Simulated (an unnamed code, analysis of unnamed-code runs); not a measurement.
**CaC2 (C2/m), nudged elastic band: Li_i hop between interstitial places (q = 0)**

Wanted: path and barrier of a jump of Li in CaC2 (C2/m) at charge 0. The case: Li_i hop between interstitial places, in a cell of 36 host atoms with 1 Li put in.

Calculated with the unnamed code; plane-wave PAW DFT, r2SCAN; nudged elastic band between two relaxed defect structures.

## 1. The starting structure

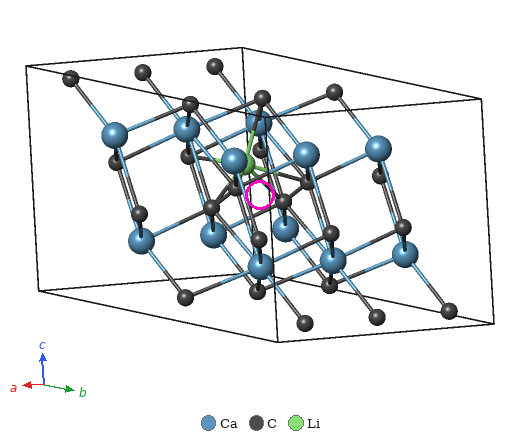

The cell as given, slightly off an axis (calcium blue, carbon dark grey, lithium green). A ring marks the middle of the ideal hop wherever no atom is near it.

The cell holds 37 atoms: 12 Ca, 24 C and 1 Li. Cell: a = 11.472 Å, b = 8.119 Å, c = 7.402 Å, α = 105.0°, β = 90.0°, γ = 118.1°. It derives from CaC2 (space group C2/m). Nearest the centre at fractional (0.500, 0.500, 0.500): Li37 at 1.18 Å, C34 at 2.01 Å, C15 at 2.01 Å, C22 at 2.01 Å, C3 at 2.01 Å, Ca20 at 2.39 Å, Ca13 at 2.39 Å, C21 at 3.19 Å.

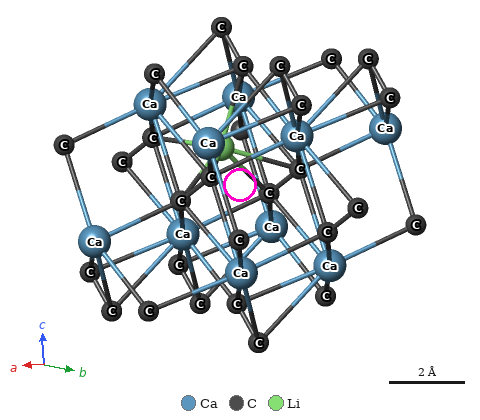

The atoms within 5 Å of the centre. A ring marks the middle of the ideal hop wherever no atom is near it.

The cell's shortest repeat is 7.4 Å.

## 2. Relaxation of the start point, charge 0

A barrier is counted from a minimum, so both ends are relaxed first. Small random displacements break the symmetry of the ideal sites, so that the defect can distort if it gains by it. The cell holds an odd number of electrons, so the run is spin-polarised with the moment held at 1 μB.

File q0_M1.start/input.yaml:

```yaml
crystal:
  lattice:
    - [0.0, -11.47202954, 0.0]
    - [-7.16182549, 3.82400985, 0.00052577]
    - [2.16598813, 0.0, -7.07814921]
  atoms:
    - { symbol: Ca, position: [0.06770079, 0.20310236, 0.24657395] }
    - { symbol: Ca, position: [0.26563255, 0.29689764, 0.75342605] }
    - { symbol: C, position: [0.30694208, 0.42082625, 0.43576593] }
    - { symbol: C, position: [0.02639125, 0.07917375, 0.56423407] }
    - { symbol: C, position: [0.18267747, 0.04803241, 0.94177227] }
    - { symbol: C, position: [0.15065586, 0.45196759, 0.05822773] }
    - { symbol: Ca, position: [0.06770079, 0.70310236, 0.24657395] }
    - { symbol: Ca, position: [0.26563255, 0.79689764, 0.75342605] }
    - { symbol: C, position: [0.30694208, 0.92082625, 0.43576593] }
    - { symbol: C, position: [0.02639125, 0.57917375, 0.56423407] }
    - { symbol: C, position: [0.18267747, 0.54803241, 0.94177227] }
    - { symbol: C, position: [0.15065586, 0.95196759, 0.05822773] }
    - { symbol: Ca, position: [0.40103412, 0.20310236, 0.24657395] }
    - { symbol: Ca, position: [0.59896588, 0.29689764, 0.75342605] }
    - { symbol: C, position: [0.64027542, 0.42082625, 0.43576593] }
    - { symbol: C, position: [0.35972458, 0.07917375, 0.56423407] }
    - { symbol: C, position: [0.5160108, 0.04803241, 0.94177227] }
    - { symbol: C, position: [0.4839892, 0.45196759, 0.05822773] }
    - { symbol: Ca, position: [0.40103412, 0.70310236, 0.24657395] }
    - { symbol: Ca, position: [0.59896588, 0.79689764, 0.75342605] }
    - { symbol: C, position: [0.64027542, 0.92082625, 0.43576593] }
    - { symbol: C, position: [0.35972458, 0.57917375, 0.56423407] }
    - { symbol: C, position: [0.5160108, 0.54803241, 0.94177227] }
    - { symbol: C, position: [0.4839892, 0.95196759, 0.05822773] }
    - { symbol: Ca, position: [0.73436745, 0.20310236, 0.24657395] }
    - { symbol: Ca, position: [0.93229921, 0.29689764, 0.75342605] }
    - { symbol: C, position: [0.97360875, 0.42082625, 0.43576593] }
    - { symbol: C, position: [0.69305792, 0.07917375, 0.56423407] }
    - { symbol: C, position: [0.84934414, 0.04803241, 0.94177227] }
    - { symbol: C, position: [0.81732253, 0.45196759, 0.05822773] }
    - { symbol: Ca, position: [0.73436745, 0.70310236, 0.24657395] }
    - { symbol: Ca, position: [0.93229921, 0.79689764, 0.75342605] }
    - { symbol: C, position: [0.97360875, 0.92082625, 0.43576593] }
    - { symbol: C, position: [0.69305792, 0.57917375, 0.56423407] }
    - { symbol: C, position: [0.84934414, 0.54803241, 0.94177227] }
    - { symbol: C, position: [0.81732253, 0.95196759, 0.05822773] }
    - { symbol: Li, position: [0.472049, 0.416146, 0.614988] }
basis:
  ecutwfc: 500
  xc_grid: 2
hamiltonian:
  xc: r2scan
kpoints:
  mp_grid: { grid: [1, 1, 1] }
magnetization:
  spin_polarized: true
  initial_magnetization: 1
  spin_locking: { lock_magnetization: hard }
scf:
  occupations: { method: fixed }
  max_iter: 60
output:
  forces: true
relax:
  f_tol: 0.02
  max_steps: 70
  random_displacement: { amplitude: 0.03, seed: 5117 }
```

Command:

```bash
> dft run input.yaml --threads 4 --pin off --max-ram 7536MiB --backend cpu --events-out ev --progress --plain --runs-dir out
```

Numbers of over 12 decimals in the logs are rounded to 6 here.

The log of the run:

```text
[... repeated set-up lines and file paths are left out, and long positions are rounded to six places ...]
Warning: This run holds its total moment fixed (magnetization.spin_locking.lock_magnetization: hard) and mixes its density by anderson or broyden (scf.mixing.algorithm, typed or taken by auto). [...]
The last accepted step is kept in <dir> (removed where the run ends without a failure and the disk answers)
Engine: dft, aarch64-unknown-linux-gnu
Pseudopotentials: kind: paw
Pseudopotential: Ca, paw, valence charge 10, recommended cutoff 500 eV (meta_gga), Ca.paw
Pseudopotential: C, paw, valence charge 4, recommended cutoff 500 eV (meta_gga), C.paw
Pseudopotential: Li, paw, valence charge 3, recommended cutoff 500 eV (meta_gga), Li.paw
Functional definition: r2SCAN
  parameter k0 = 0.174
  parameter k1 = 0.065
  parameter a1 = 4.9479
  exchange = r2scan_x(k0 = k0, k1 = k1, a1 = a1)
  correlation = r2scan_c
Crystal: 37 atoms, lattice volume = 581.532 Å³
Basis set: ecut = 500 eV, 14771 PW (Γ), exchange–correlation on 180×120×108 points (8 copies of the dense FFT grid, shifted against one another)
Bands: 147, of which v1, the nominal top of the filled ones, is band 110 counted from 1 (109 counted from 0)
Symmetry: 1 space group operations
k-points: 1
Non-local potential: Ca, projectors of the file, l = 0: 3, l = 1: 2, l = 2: 2
Non-local potential: C, projectors of the file, l = 0: 2, l = 1: 2, l = 2: 1
Non-local potential: Li, projectors of the file, l = 0: 3, l = 1: 2, l = 2: 1
PAW form: soft (Blöchl's): semilocal exchange-correlation on the pseudo side does not see the compensation charge
PAW frozen core: Ca, regenerated for the run's functional (the file was generated under x = pbe(κ = 0.804, μ = 0.219515), c = pbe(β = 0.066725))
PAW frozen core: C, regenerated for the run's functional (the file was generated under x = pbe(κ = 0.804, μ = 0.219515), c = pbe(β = 0.066725))
PAW one-centre angular grid: Ca, 302 points (default); XC on 160 Gauss nodes
PAW one-centre angular grid: C, 302 points (default); XC on 239 of its mesh's 2573 points in the sphere
PAW one-centre angular grid: Li, 302 points (default); XC on 327 of its mesh's 2665 points in the sphere
Initial density: superposition of atomic densities (chi_scale 0.1, normalization cell, long waves kept (reshape's long-wave potential 0.08 eV rms))
Starting moments: Σ|m| = 1 μB on 37 of 37 sites
Initial wavefunctions: pseudopotential atomic-orbital guess
Functional: x = r2scan, c = r2scan; τ floored in thin density (d = 2e-4 eV/Å³)
SCF iter   1: F=—  HF=-28116.880083 eV  |F-HF|=—  |Δ(HF+E_count)|=         —  Δρ=4.21e-2 (↑4.09e-2 ↓4.21e-2)  dr2=3.67e1  dr2_τ=1.79e0  dr2_m=2.15e-2  M=1.000 μB ∫|m|=1.017 μB  β_m=1.20  ethr=3.10e-3  ⟨swp⟩=5.0  Hψ=998  notcnv=0  defer=64
preconditioner: auto → Resta (q_TF=auto, 2.318 Å⁻¹)  ε∞=4.5  [insulator: Δε(μ)=0.491 eV  Ē_g=8.106 eV  n_scr=120 (ndim 8)  ℏωp=15.2 eV  f_vac=0.000  ε∞_Penn≈4.5]
spin=Collinear: Resta preconditioning applied to the charge; magnetization (m = ρ↑ − ρ↓) channel mixes plain (no charge-response kernel on spin).
SCF iter   2: F=—  HF=-28111.429155 eV  |F-HF|=—  |Δ(HF+E_count)|=    5.45e0  Δρ=2.84e-2 (↑2.84e-2 ↓2.84e-2)  dr2=1.67e1  dr2_τ=6.03e-2  dr2_m=6.78e-4  M=1.000 μB ∫|m|=1.099 μB  β_m=1.20  ethr=3.10e-3  ⟨swp⟩=2.0  Hψ=443  notcnv=0  defer=63  κ⁻¹=1.0e0(r=1)
SCF iter   3: F=—  HF=-28108.626850 eV  |F-HF|=—  |Δ(HF+E_count)|=    2.80e0  Δρ=1.00e-2 (↑9.99e-3 ↓1.00e-2)  dr2=1.95e0  dr2_τ=1.13e-2  dr2_m=1.00e-3  M=1.000 μB ∫|m|=1.145 μB  β_m=1.20  ethr=3.10e-3  ⟨swp⟩=2.0  Hψ=364  notcnv=0  defer=65  κ⁻¹=1.0e-1(r=2)
SCF iter   4: F=—  HF=-28108.569114 eV  |F-HF|=—  |Δ(HF+E_count)|=   5.77e-2  Δρ=4.97e-3 (↑4.97e-3 ↓4.97e-3)  dr2=5.38e-1  dr2_τ=4.48e-3  dr2_m=1.52e-4  M=1.000 μB ∫|m|=1.131 μB  β_m=1.20  ethr=8.91e-4  ⟨swp⟩=2.0  Hψ=392  notcnv=0  defer=68  κ⁻¹=4.9e-3(r=3)
SCF iter   5: F=—  HF=-28108.617446 eV  |F-HF|=—  |Δ(HF+E_count)|=   4.83e-2  Δρ=1.34e-3 (↑1.34e-3 ↓1.32e-3)  dr2=3.77e-2  dr2_τ=5.13e-4  dr2_m=6.09e-4  M=1.000 μB ∫|m|=1.107 μB  β_m=1.20  ethr=2.46e-4  ⟨swp⟩=3.0  Hψ=338  notcnv=0  defer=71  κ⁻¹=3.6e-4(r=4)
SCF iter   6: F=—  HF=-28108.623035 eV  |F-HF|=—  |Δ(HF+E_count)|=   5.59e-3  Δρ=9.84e-4 (↑9.64e-4 ↓9.84e-4)  dr2=1.61e-2  dr2_τ=2.36e-4  dr2_m=9.18e-5  M=1.000 μB ∫|m|=1.117 μB  β_m=1.20  ethr=1.72e-5  ⟨swp⟩=2.0  Hψ=321  notcnv=0  defer=71  κ⁻¹=3.5e-4(r=5)
SCF iter   7: F=—  HF=-28108.628099 eV  |F-HF|=—  |Δ(HF+E_count)|=   5.06e-3  Δρ=4.08e-4 (↑4.08e-4 ↓4.05e-4)  dr2=2.77e-3  dr2_τ=4.23e-5  dr2_m=2.28e-5  M=1.000 μB ∫|m|=1.120 μB  β_m=1.20  ethr=7.35e-6  ⟨swp⟩=2.0  Hψ=306  notcnv=0  defer=71  κ⁻¹=6.3e-5(r=6)
SCF iter   8: F=—  HF=-28108.630590 eV  |F-HF|=—  |Δ(HF+E_count)|=   2.49e-3  Δρ=1.86e-4 (↑1.86e-4 ↓1.77e-4)  dr2=4.39e-4  dr2_τ=1.23e-5  dr2_m=2.29e-6  M=1.000 μB ∫|m|=1.115 μB  β_m=1.20  ethr=1.27e-6  ⟨swp⟩=2.0  Hψ=405  notcnv=0  defer=71  κ⁻¹=9.1e-6(r=7)
SCF iter   9: F=—  HF=-28108.630771 eV  |F-HF|=—  |Δ(HF+E_count)|=   1.81e-4  Δρ=9.38e-5 (↑8.97e-5 ↓9.38e-5)  dr2=1.25e-4  dr2_τ=2.82e-6  dr2_m=5.12e-7  M=1.000 μB ∫|m|=1.116 μB  β_m=1.20  ethr=2.00e-7  ⟨swp⟩=2.0  Hψ=328  notcnv=0  defer=71  κ⁻¹=3.2e-6(r=8)
SCF iter  10: F=—  HF=-28108.630826 eV  |F-HF|=—  |Δ(HF+E_count)|=   5.49e-5  Δρ=2.53e-5 (↑2.48e-5 ↓2.53e-5)  dr2=1.19e-5  dr2_τ=1.82e-7  dr2_m=1.84e-7  M=1.000 μB ∫|m|=1.116 μB  β_m=1.20  ethr=5.69e-8  ⟨swp⟩=2.0  Hψ=424  notcnv=0  defer=71  κ⁻¹=1.1e-6(r=8)
SCF iter  11: F=—  HF=-28108.630833 eV  |F-HF|=—  |Δ(HF+E_count)|=   6.72e-6  Δρ=1.34e-5 (↑1.33e-5 ↓1.34e-5)  dr2=3.05e-6  dr2_τ=3.73e-8  dr2_m=2.77e-8  M=1.000 μB ∫|m|=1.116 μB  β_m=1.20  ethr=4.57e-9  ⟨swp⟩=3.5  Hψ=715  notcnv=0  κ⁻¹=1.2e-6(r=8)
SCF iter  12: F=-28108.630835 eV  HF=-28108.630834 eV  |F-HF|=5.85e-7  |Δ(HF+E_count)|=   1.73e-6  Δρ=7.84e-6 (↑7.79e-6 ↓7.84e-6)  dr2=1.05e-6  dr2_τ=1.29e-8  dr2_m=9.63e-9  M=1.000 μB ∫|m|=1.116 μB  ethr=1.39e-9  ⟨swp⟩=3.0  Hψ=613  notcnv=0
SCF 1 converged in 12 iterations: F = -28108.630835 eV  dr2 = 1.05e-6
  greatest PAW one-centre occupation: 0.999 electrons in one spin orbital (limit 2), on the Li atom at site 36 (counted from 0), in its partial waves of l = 0
relax step   1: F+E_penalty+E_count = -28108.63083494 eV  Δ(F+E_penalty+E_count) = +0.000e0 eV  max|allowed force component| = 3.115e0 eV/Å  Δτ_max = 0.0000 Å  (12 SCF iters, dr2 threshold 1.00e-5 eV, accepted)
[... the SCF cycles and remarks between the steps are left out from here to the last step ...]
[...]
SCF iter   6: F=—  HF=-28109.950768 eV  |F-HF|=—  |Δ(HF+E_count)|=   5.08e-7  Δρ=3.48e-6 (↑3.29e-6 ↓3.48e-6)  dr2=2.14e-7  dr2_τ=2.19e-9  dr2_m=1.70e-9  M=1.000 μB ∫|m|=1.117 μB  β_m=1.20  ethr=8.74e-10  ⟨swp⟩=2.0  Hψ=325  notcnv=0  defer=66  κ⁻¹=1.2e-4(r=5)
SCF iter   7: F=-28109.950768 eV  HF=-28109.950768 eV  |F-HF|=1.81e-8  |Δ(HF+E_count)|=   8.27e-8  Δρ=1.89e-6 (↑1.87e-6 ↓1.89e-6)  dr2=5.68e-8  dr2_τ=5.43e-10  dr2_m=1.72e-10  M=1.000 μB ∫|m|=1.117 μB  ethr=4.57e-11  ⟨swp⟩=3.0  Hψ=738  notcnv=0
SCF 10 converged in 7 iterations: F = -28109.950768 eV  dr2 = 5.68e-8
relax step  10: F+E_penalty+E_count = -28109.95076828 eV  Δ(F+E_penalty+E_count) = -1.261e-4 eV  max|allowed force component| = 1.125e-2 eV/Å  Δτ_max = 0.0040 Å  (7 SCF iters, accepted)
iter 1 solved again at ethr=2.60e-11 eV; its pass at ethr=3.10e-3 eV (dr2=5.70e-8 eV) is discarded
SCF iter   1: F=—  HF=-28109.950768 eV  |F-HF|=—  |Δ(HF+E_count)|=         —  Δρ=1.89e-6 (↑1.87e-6 ↓1.89e-6)  dr2=5.68e-8  dr2_τ=5.43e-10  dr2_m=1.72e-10  M=1.000 μB ∫|m|=1.117 μB  β_m=1.20  ethr=2.60e-11  ⟨swp⟩=1.0  Hψ=700  notcnv=0  defer=66
SCF iter   2: F=-28109.950768 eV  HF=-28109.950768 eV  |F-HF|=1.42e-8  |Δ(HF+E_count)|=   1.11e-8  Δρ=1.39e-6 (↑1.38e-6 ↓1.39e-6)  dr2=3.18e-8  dr2_τ=2.71e-10  dr2_m=1.88e-11  M=1.000 μB ∫|m|=1.117 μB  ethr=2.59e-11  ⟨swp⟩=3.0  Hψ=590  notcnv=0
SCF 11 converged in 2 iterations: F = -28109.950768 eV  dr2 = 3.18e-8
SCF converged after 2 iterations
Stability not checked: this state was not tested for a lower state beside it, because the mixer in use, unlike msr1, does not test its closes by its own steps (another_mixer; see scf.mixing.algorithm and scf.lower_state_search)
Magnetization: 1.0000 μB (110.0000 up, 109.0000 down)
Absolute magnetization: 1.1222 μB (∫|ρ↑−ρ↓|, with the PAW one-centre terms)
Spin contamination: 0.0021 ħ² per cell (⟨S²⟩ above its minimum at these occupations)
Per-site moments (μB) at R_I (Å): [(0.00341957, 1.067709), (0.00302922, 1.036480), (0.000320998, 0.517021), [... 34 left out ...]
Free energy (F): -28109.950768 eV
Harris-Foulkes:  -28109.950768 eV  (|F-HF|=1.42e-8)
Internal energy: -28109.950768 eV  (E = F + TS)
E sigma→0 (E₀):  -28109.950768 eV
Fermi energy:    7.312117 (↑ 7.312117, ↓ 4.131456) eV
--- Per-component energies (eV) ---
  E_band       = -2052.353815
  E_kinetic    = 5439.451632
  E_local      = -11664.083319  (includes V_loc(G=0)·N_el)
  E_nonlocal   = 1389.360511
  E_hartree    = 3671.983637
  E_xc         = -2773.511886
  E_vxc        = -3889.183611  (∫ρ·V_xc dr)
  E_paw        = -12798.021878  (= ΣΔE_a)
  E_vpaw       = -898.263867  (= ΣTr[D̂ρ^β])
  E_aug_tail   = -0.000066  (compensation charges beyond the density's cutoff)
  E_vtau       = 226.397421  (kinetic-family band-sum trace: ∫τ·v_τ [+ j·A + Jᵃ·Aᵃ] dr)
  E_ewald      = -11371.886846
  E_core_change = -3.242553  (= ΣΔE_core)
  E_smearing   = -0.000000  (= −TS)
  E_closure    = 0.000000  (closes the sum)
  Σ components = -28109.950768   (vs F -28109.950768, Δ=0.00e0)
--- Forces (eV/Å), atoms counted from 1 ---
  atom   1  Ca     0.00137014    -0.00040925    -0.00044167
  atom   2  Ca     0.00099796    -0.00175271     0.00179835
  atom   3  C      0.00496787    -0.00142880     0.00028547
  atom   4  C     -0.00064979     0.00262721    -0.00235647
  atom   5  C      0.00096110     0.00274860    -0.00103064
  atom   6  C      0.00147067     0.00264372     0.00336908
  atom   7  Ca    -0.00087661     0.00191620    -0.00230936
  atom   8  Ca    -0.00396296     0.00105110     0.00410727
  atom   9  C      0.00316091    -0.00000651     0.00629308
  atom  10  C     -0.00165254     0.00329084    -0.00454508
  atom  11  C      0.00146511    -0.00039915    -0.00132579
  atom  12  C     -0.00156911     0.00156981    -0.00031251
  atom  13  Ca     0.00031592    -0.00309893    -0.00097116
  atom  14  Ca     0.00217325    -0.00238442     0.00075074
  atom  15  C      0.00046957    -0.00461185     0.00604527
  atom  16  C     -0.00670333     0.00474251    -0.00541308
  atom  17  C      0.00009253     0.00210336    -0.00088712
  atom  18  C      0.00920726    -0.00451727    -0.01129317
  atom  19  Ca     0.00135206     0.00066596    -0.00238508
  atom  20  Ca     0.00034294    -0.00112095     0.00209335
  atom  21  C      0.00313518    -0.00331772     0.00327296
  atom  22  C     -0.00038702    -0.00204503    -0.00705448
  atom  23  C     -0.01017190     0.00469338     0.01002311
  atom  24  C     -0.00222262    -0.00108848     0.00027203
  atom  25  Ca     0.00286287     0.00210858     0.00157238
  atom  26  Ca     0.00201599     0.00187769     0.00107557
  atom  27  C      0.00271510    -0.00209050     0.00480906
  atom  28  C     -0.00560836     0.00059021    -0.00134491
  atom  29  C     -0.00197292    -0.00038353    -0.00156052
  atom  30  C     -0.00357801    -0.00043557    -0.00186908
  atom  31  Ca    -0.00280904     0.00118530    -0.00105506
  atom  32  Ca    -0.00127815    -0.00458841    -0.00007083
  atom  33  C      0.00104522    -0.00280418     0.00117644
  atom  34  C     -0.00377852     0.00045056    -0.00350960
  atom  35  C      0.00262425    -0.00053932     0.00069857
  atom  36  C      0.00135961    -0.00309760     0.00056667
  atom  37  Li     0.00462820     0.00589012    -0.00005142
  max |Σ_I F_I| component: 1.58e-3 eV/Å
--- Relaxed structure (10 steps of the walk, 8 accepted, 0 SCFs on fresh bases) ---
  F+E_penalty+E_count = -28109.95076828 eV   max|allowed force component| = 1.125e-2 eV/Å
  atoms:
    - { symbol: Ca, position: [0.069363, 0.200505, 0.245894] }
    - { symbol: Ca, position: [0.247649, 0.288411, 0.760635] }
    - { symbol: C, position: [0.312827, 0.414644, 0.426253] }
    - { symbol: C, position: [0.016505, 0.077965, 0.564828] }
    - { symbol: C, position: [0.179640, 0.039171, 0.938070] }
    - { symbol: C, position: [0.151810, 0.451830, 0.055898] }
    - { symbol: Ca, position: [0.072845, 0.706517, 0.252877] }
    - { symbol: Ca, position: [0.266032, 0.795469, 0.743109] }
    - { symbol: C, position: [0.319548, 0.936737, 0.445474] }
    - { symbol: C, position: [0.021104, 0.580783, 0.564067] }
    - { symbol: C, position: [0.183130, 0.555235, 0.945758] }
    - { symbol: C, position: [0.146655, 0.944355, 0.055494] }
    - { symbol: Ca, position: [0.404347, 0.192523, 0.208773] }
    - { symbol: Ca, position: [0.601280, 0.290065, 0.770750] }
    - { symbol: C, position: [0.638462, 0.420566, 0.442866] }
    - { symbol: C, position: [0.364807, 0.110284, 0.545167] }
    - { symbol: C, position: [0.506161, 0.042800, 0.939793] }
    - { symbol: C, position: [0.493059, 0.454258, 0.041216] }
    - { symbol: Ca, position: [0.409004, 0.702763, 0.236093] }
    - { symbol: Ca, position: [0.601320, 0.820775, 0.770018] }
    - { symbol: C, position: [0.644970, 0.921381, 0.444436] }
    - { symbol: C, position: [0.358833, 0.574973, 0.552507] }
    - { symbol: C, position: [0.500513, 0.534184, 0.912740] }
    - { symbol: C, position: [0.491371, 0.946416, 0.055673] }
    - { symbol: Ca, position: [0.735048, 0.202831, 0.258731] }
    - { symbol: Ca, position: [0.929999, 0.301520, 0.760176] }
    - { symbol: C, position: [0.979854, 0.419869, 0.441343] }
    - { symbol: C, position: [0.693097, 0.083434, 0.567933] }
    - { symbol: C, position: [0.850133, 0.053662, 0.952349] }
    - { symbol: C, position: [0.818302, 0.450800, 0.065943] }
    - { symbol: Ca, position: [0.733264, 0.700516, 0.252565] }
    - { symbol: Ca, position: [0.926243, 0.793971, 0.757481] }
    - { symbol: C, position: [0.975279, 0.917488, 0.441643] }
    - { symbol: C, position: [0.683135, 0.580950, 0.569079] }
    - { symbol: C, position: [0.848569, 0.549483, 0.951884] }
    - { symbol: C, position: [0.816602, 0.949738, 0.061837] }
    - { symbol: Li, position: [0.470923, 0.422067, 0.592986] }
```

Run time: 1.8 min. Hardware: 4 threads of Arm Neoverse V1, shared host; peak memory 1.2 GiB.

(Part 1 of 4 ends here.)

[Logs are printed without paths, hosts, clocks, repeated set-up lines and the standing remarks that a program may print on its own settings, such as how far it seeks lower states.]

[Hosts, paths, dates, database ids (printed as entryN), source tags and the programs' standing remarks are cut or masked in the printed files.]
